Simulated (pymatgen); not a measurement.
# Diffraction lines of Ce₂In₈Rh

Ce₂In₈Rh is tetragonal, space group P4/mmm (No. 123). The neutron powder pattern was calculated from the crystal structure from 10° to 65° for neutrons of 1.494 Å (kinematic theory, the nuclei alone scatter, the atoms at rest). Lines under 0.5 % of the strongest are left out.

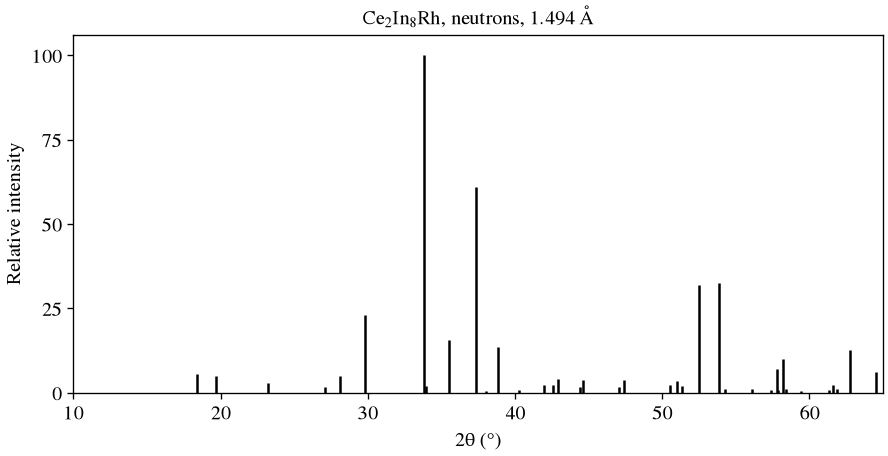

**Which spacing of lattice planes gives the strongest line?** d = λ / (2 sin θ) = 1.4940 / (2 × sin 16.920°) = 2.567 Å; the planes are (113).

**Where would the line at 52.48° stand with neutrons of 1.8 Å?** The spacing stays at 1.690 Å, so sin θ = 1.8 / (2 × 1.690) = 0.5325 and 2θ = 64.4°.

**(200) stands at 37.34° and (005) at 35.51°. What are a and c of this tetragonal cell?** (200) gives a = d√(h² + k²) = 2.333 × 2.000 = 4.67 Å; (005) gives c = 5d = 5 × 2.449 = 12.24 Å.

Cost of the run (pymatgen, neutron powder pattern, Ce2In8Rh): 1.8 s of wall time on 1 thread of Arm Neoverse V1, shared host.
